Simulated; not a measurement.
# Two runs on HgPt

System: HgPt (C2/m, 2 atoms in the cell).
Method of run A: DFT PBE, scalar-relativistic, plane waves, PAW, no spin polarisation.

The structure derives from an entry of the Crystallography Open Database. Text and figures count atoms from 1; the logs count them from 0 in places.

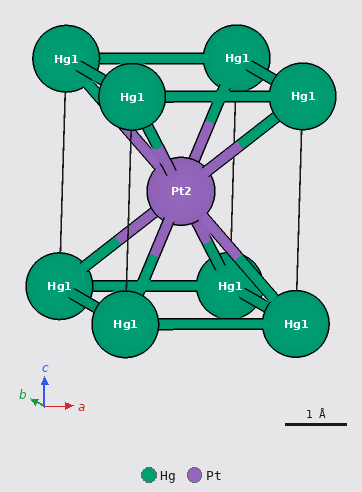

Figure 1. The structure as given in the input (ball-and-stick view of the cell of the calculation, seen slightly off an axis; atoms are numbered from 1 in the order of the input).

## The input, run A
```yaml
crystal:
  lattice:
    - [3.030446869, 0.0, -0.1212178748]
    - [0.0, 3.030446869, -0.1212178748]
    - [-0.1573362327, -0.1573362327, 3.9334058173]
  atoms:
    - { symbol: Hg, position: [0.0, 0.0, 0.0] }
    - { symbol: Pt, position: [0.5, 0.5, 0.5] }
basis:
  ecutwfc: 420
kpoints:
  mp_grid: { grid: [14, 14, 12] }
hamiltonian:
  xc: pbe
  pseudopotentials: { kind: paw }
scf:
  occupations: { method: gaussian, width: 0.15 }
output:
  forces: true
  stress: true
  eigenvalues: true
```

Launched with:
```bash
dft run input.yaml --threads 1 --pin off --max-ram 2048MiB --backend cpu --events-out ev --progress --plain --runs-dir out
```

Hardware: 1 thread of Arm Neoverse N1, 98 GiB of memory available, shared host.

## Output, shortened to warnings, some set-up lines, iterations and results (run A)
```
Basis set: ecut = 420 eV, 693 PW (Γ), exchange–correlation on 48×48×54 points (8 copies of the dense FFT grid, shifted against one another)
Symmetry: 4 space group operations
k-points: 639 of 2352
Initial density: superposition of atomic densities (neutral atoms: chi_scale 0, normalization atom), corrected by the library's trained network
[...]
SCF iter   1: F=—  HF=-26336.330084 eV  |F-HF|=—  |Δ(HF+E_count)|=         —  Δρ=4.94e-3  dr2=6.75e-3  ethr=1.77e-3  ⟨swp⟩=4.9  Hψ=54385  notcnv=0
SCF iter   2: F=—  HF=-26336.330645 eV  |F-HF|=—  |Δ(HF+E_count)|=   5.61e-4  Δρ=2.26e-3  dr2=1.27e-3  ethr=1.78e-5  ⟨swp⟩=2.0  Hψ=23085  notcnv=0
SCF iter   3: F=—  HF=-26336.330529 eV  |F-HF|=—  |Δ(HF+E_count)|=   1.16e-4  Δρ=6.14e-4  dr2=1.60e-4  ethr=3.34e-6  ⟨swp⟩=1.3  Hψ=16031  notcnv=0
SCF iter   4: F=—  HF=-26336.330501 eV  |F-HF|=—  |Δ(HF+E_count)|=   2.80e-5  Δρ=1.55e-4  dr2=1.36e-5  ethr=4.21e-7  ⟨swp⟩=2.5  Hψ=21689  notcnv=0
SCF iter   5: F=—  HF=-26336.330499 eV  |F-HF|=—  |Δ(HF+E_count)|=   1.99e-6  Δρ=3.65e-5  dr2=6.65e-7  ethr=3.58e-8  ⟨swp⟩=2.3  Hψ=20340  notcnv=0
SCF iter   6: F=-26336.330498 eV  HF=-26336.330498 eV  |F-HF|=1.83e-8  |Δ(HF+E_count)|=   8.54e-8  Δρ=1.21e-5  dr2=6.40e-8  ethr=2.63e-10  ⟨swp⟩=5.2  Hψ=58990  notcnv=0
SCF 1 converged in 6 iterations: F = -26336.330498 eV  dr2 = 6.40e-8
SCF converged after 6 iterations
Free energy (F): -26336.330498 eV
Harris-Foulkes:  -26336.330498 eV  (|F-HF|=1.83e-8)
Internal energy: -26336.324767 eV  (E = F + TS)
E sigma→0 (E₀):  -26336.327633 eV
Entropy (-TS):   -0.005731 eV (-2.866 meV/atom)
Fermi energy:    19.641735 eV
--- Per-component energies (eV) ---
  E_band       = -480.113238
  E_kinetic    = 1242.229252
  E_local      = -3784.423318  (includes V_loc(G=0)·N_el)
  E_nonlocal   = 273.055613
  E_hartree    = 1541.322916
  E_xc         = -482.459797
  E_vxc        = -565.563532  (∫ρ·V_xc dr)
  E_paw        = -19397.840343  (= ΣΔE_a)
  E_vpaw       = -728.051182  (= ΣTr[D̂ρ^β])
  E_aug_tail   = 0.001105  (compensation charges beyond the density's cutoff)
  E_ewald      = -5728.210196
  E_smearing   = -0.005731  (= −TS)
  E_closure    = -0.000000  (closes the sum)
  Σ components = -26336.330498   (vs F -26336.330498, Δ=0.00e0)
--- Forces (eV/Å), atoms counted from 1 ---
  atom   1  Hg     0.00000000     0.00000000     0.00000000
  atom   2  Pt     0.00000000     0.00000000     0.00000000
  max |Σ_I F_I| component: 1.26e-29 eV/Å
--- Stress (GPa, compression-positive) ---
        1.810907       2.087940       3.683689
        2.087940       1.810907       3.683689
        3.683686       3.683686       3.631555
  P = ⅓ Tr σ = 2.4178 GPa (24.178 kbar)
```

The input of run B differs as follows (lines with − go, lines with + come):
```diff
-    - [0.0, 3.030446869, -0.1212178748]
-    - [-0.1573362327, -0.1573362327, 3.9334058173]
+    - [0.0, 3.030446869, -0.0807614091]
+    - [-0.1573362327, -0.104825265, 3.9334058173]
```

Predict how the results change.

With the same functional and potentials, run B lies 9.4 meV per atom lower. The pressure goes from 2.42 to 1.74 GPa. The number of SCF iterations is the same. The irreducible k-points go from 639 to 1180. The plane waves at Γ go from 693 to 703. On the same kind of shared host run B took about 1.8 times as long.

## Output, shortened to warnings, some set-up lines, iterations and results (run B)
```
Basis set: ecut = 420 eV, 703 PW (Γ), exchange–correlation on 48×48×54 points (8 copies of the dense FFT grid, shifted against one another)
Symmetry: 2 space group operations
k-points: 1180 of 2352
Initial density: superposition of atomic densities (neutral atoms: chi_scale 0, normalization atom), corrected by the library's trained network
[...]
SCF iter   1: F=—  HF=-26336.349053 eV  |F-HF|=—  |Δ(HF+E_count)|=         —  Δρ=5.01e-3  dr2=7.32e-3  ethr=1.77e-3  ⟨swp⟩=4.9  Hψ=100288  notcnv=0
SCF iter   2: F=—  HF=-26336.349492 eV  |F-HF|=—  |Δ(HF+E_count)|=   4.38e-4  Δρ=2.26e-3  dr2=1.32e-3  ethr=1.93e-5  ⟨swp⟩=2.0  Hψ=42652  notcnv=0
SCF iter   3: F=—  HF=-26336.349372 eV  |F-HF|=—  |Δ(HF+E_count)|=   1.20e-4  Δρ=6.42e-4  dr2=1.73e-4  ethr=3.47e-6  ⟨swp⟩=1.2  Hψ=28709  notcnv=0
SCF iter   4: F=—  HF=-26336.349341 eV  |F-HF|=—  |Δ(HF+E_count)|=   3.01e-5  Δρ=1.58e-4  dr2=1.40e-5  ethr=4.54e-7  ⟨swp⟩=2.5  Hψ=40244  notcnv=0
SCF iter   5: F=—  HF=-26336.349338 eV  |F-HF|=—  |Δ(HF+E_count)|=   3.50e-6  Δρ=3.73e-5  dr2=6.97e-7  ethr=3.68e-8  ⟨swp⟩=2.3  Hψ=37417  notcnv=0
SCF iter   6: F=-26336.349338 eV  HF=-26336.349338 eV  |F-HF|=2.10e-8  |Δ(HF+E_count)|=   9.27e-8  Δρ=1.25e-5  dr2=6.92e-8  ethr=2.63e-10  ⟨swp⟩=5.2  Hψ=108900  notcnv=0
SCF 1 converged in 6 iterations: F = -26336.349338 eV  dr2 = 6.92e-8
SCF converged after 6 iterations
Free energy (F): -26336.349338 eV
Harris-Foulkes:  -26336.349338 eV  (|F-HF|=2.10e-8)
Internal energy: -26336.343290 eV  (E = F + TS)
E sigma→0 (E₀):  -26336.346314 eV
Entropy (-TS):   -0.006048 eV (-3.024 meV/atom)
Fermi energy:    19.620971 eV
--- Per-component energies (eV) ---
  E_band       = -480.686568
  E_kinetic    = 1242.002196
  E_local      = -3782.485875  (includes V_loc(G=0)·N_el)
  E_nonlocal   = 273.074965
  E_hartree    = 1540.084623
  E_xc         = -482.375774
  E_vxc        = -565.450724  (∫ρ·V_xc dr)
  E_paw        = -19397.814486  (= ΣΔE_a)
  E_vpaw       = -727.990057  (= ΣTr[D̂ρ^β])
  E_aug_tail   = 0.001112  (compensation charges beyond the density's cutoff)
  E_ewald      = -5728.830051
  E_smearing   = -0.006048  (= −TS)
  E_closure    = -0.000000  (closes the sum)
  Σ components = -26336.349338   (vs F -26336.349338, Δ=0.00e0)
--- Forces (eV/Å), atoms counted from 1 ---
  atom   1  Hg     0.00000000     0.00000000     0.00000000
  atom   2  Pt     0.00000000     0.00000000     0.00000000
  max |Σ_I F_I| component: 0.00e0 eV/Å
--- Stress (GPa, compression-positive) ---
        1.138252       1.372660       3.366214
        1.372660       1.428879       2.369050
        3.366211       2.369048       2.644234
  P = ⅓ Tr σ = 1.7371 GPa (17.371 kbar)
```

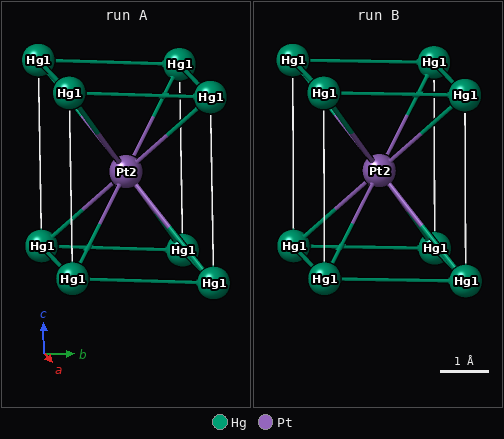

Figure 2. The two input geometries at one scale (ball-and-stick view of the cell of the calculation, seen slightly off an axis). The atoms keep their places relative to the cell (all moves are under 0.005 Å). Cell: a stays at 3.033 Å, b 3.033 → 3.032 Å (0.0 %), c 3.940 → 3.938 Å (0.0 %), α 94.6° → 93.1°. Volume +0.1 %. Among the contacts that change: Hg1–Pt2 2.911 → 2.883 Å.

## The two runs side by side

| quantity | run A | run B |
| --- | --- | --- |
| outcome | converged | converged |
| free energy per atom (eV) | −13168.1652 | −13168.1747 |
| energy per atom, smearing taken to zero (eV) | −13168.1638 | −13168.1732 |
| gap on the mesh (eV) | 0.00 | 0.00 |
| pressure (GPa) | 2.42 | 1.74 |
| volume per atom (Å³) | 18.00 | 18.02 |
| largest force (eV/Å) | 0.000 | 0.000 |
| SCF iterations | 6 | 6 |
| irreducible k-points | 639 | 1180 |
| plane waves at Γ | 693 | 703 |
| wall time (shared host) | 38 s | 69 s |

For both runs: Spin–orbit coupling is left out, which matters for Hg and Pt.
